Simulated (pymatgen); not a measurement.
# NiSe seen with X-rays and with neutrons

NiSe in the trigonal space group R3m, with a = 9.946 Å and c = 3.316 Å (computed by DFT). The two patterns below are simulations from the same structure, for Cu Kα radiation (1.5418 Å) and neutrons of 1.594 Å (without magnetic scattering). The axis d doesn’t depend on the wavelength, so lines of the same planes stand at the same place.

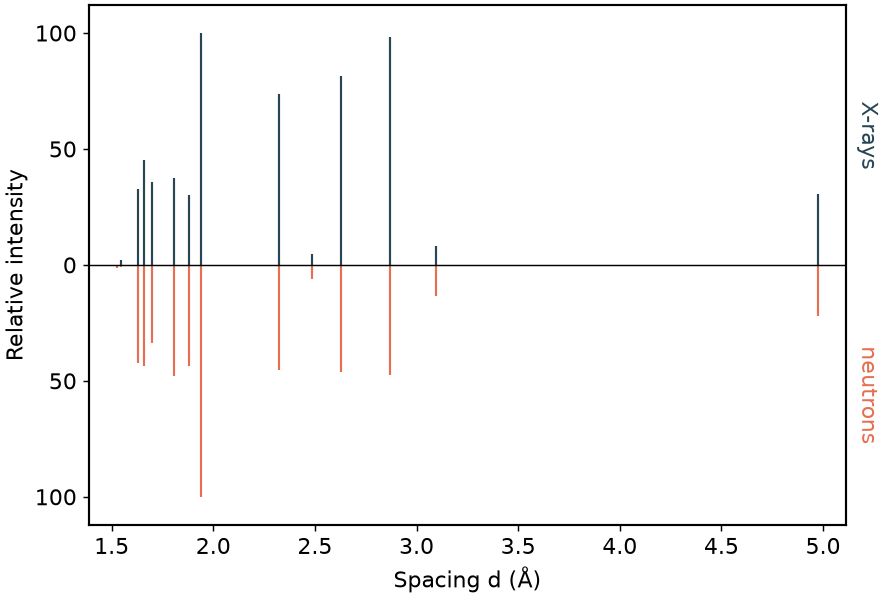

(131), at d = 1.938 Å, is the strongest line with both in the range shown. (300) goes from 99 % with X-rays to 48 % with neutrons. X-rays scatter from electrons, so Se with 34 of them outweighs Ni with 28, and the atoms' scattering falls off towards small d. Neutrons scatter from nuclei, without such a fall-off, and with scattering lengths that have nothing to do with the number of electrons: 8.0 fm for Se and 10.3 fm for Ni. Both patterns are scaled to their strongest line in the range shown; lines under about 0.5 % are missing. The structure is taken as given: this run doesn't tell whether it is the form that the compound takes at room conditions.

Measured cost of the runs behind these results (pymatgen, NiSe), all on 1 thread of Arm Neoverse N1, shared host:

| run | wall time |
| --- | --- |
| X-ray powder pattern | 2.4 s |
| neutron powder pattern | 2.2 s |
